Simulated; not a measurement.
# Zone-centre vibrations of SrLaAlO₄

SrLaAlO₄ in the tetragonal space group I4mm, a = 3.766 Å and c = 12.510 Å. Zone-centre modes computed with r²SCAN by linear response, at the computed lattice constants. Each line is drawn with a width of 8 cm⁻¹, chosen for the plot; the lines are those of transverse modes, and the longitudinal ones of polar modes lie higher.

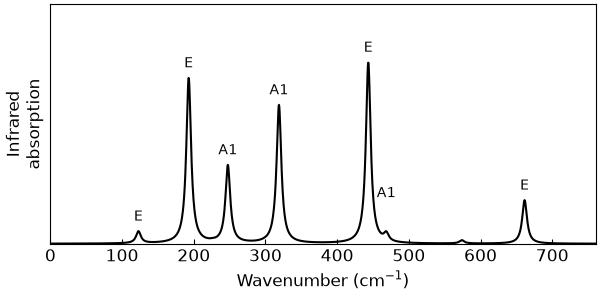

Of the 21 modes at the zone centre three are acoustic. The other 18 lie at 12 frequencies. In the infrared spectrum the E mode at 443.4 cm⁻¹ is the strongest.

| frequency (cm⁻¹) | modes | symmetry | infrared (strongest = 100) |
| --- | --- | --- | --- |
| 122.8 | 2 | E | 6.6 |
| 192.9 | 2 | E | 91 |
| 226.2 | 1 | A1 | 0.3 |
| 247.5 | 1 | A1 | 43 |
| 298.6 | 2 | E | 0 |
| 312.2 | 2 | E | 0.6 |
| 318.8 | 1 | A1 | 76 |
| 357.9 | 1 | B1 | 0 |
| 443.4 | 2 | E | 100 |
| 468.5 | 1 | A1 | 4.3 |
| 573.9 | 1 | A1 | 1.8 |
| 661.4 | 2 | E | 24 |

Whether SrLaAlO₄ takes this structure at room conditions isn't tested here.

Run time: 51 min on 4 threads of Intel Xeon Platinum 8259CL at 2.50GHz (Skylake/Cascade Lake), shared host (DFPT phonons, r2SCAN, SrLaAlO4, 7 atoms, k-mesh 8×8×8, cutoff 500 eV).
